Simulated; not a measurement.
# Magnetic order in a calculation of Rb₂CrBr₂Cl₂

Rb₂CrBr₂Cl₂ (space group I4/mmm, No. 139). Collinear spins, LDA. Arrows show the moments; their direction in space is only a way to draw them. Other atoms are drawn small. Thin lines mark a cell that repeats in the calculation.

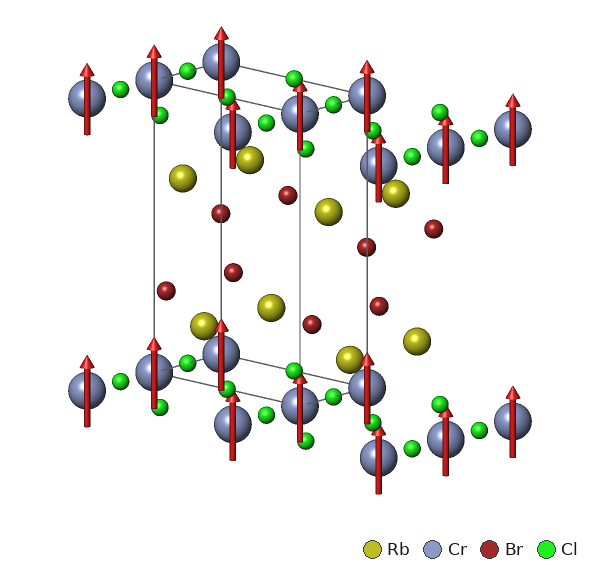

The Cr atoms carry 3.48 μB each, as the program attributes them to the atoms. The cell that ran holds one such atom, so the moments of all Cr atoms are parallel by construction. Without a Hubbard U, LDA tends to make the moments of such a compound too small and may leave it a metal where the real one insulates. One run doesn't tell whether another order has a lower energy.

Run time: 25 s on 4 threads of Arm Neoverse V1, shared host (SCF, LDA, spin-polarised, Rb2CrBr2Cl2, 7 atoms, k-mesh 8×8×8, cutoff 420 eV).
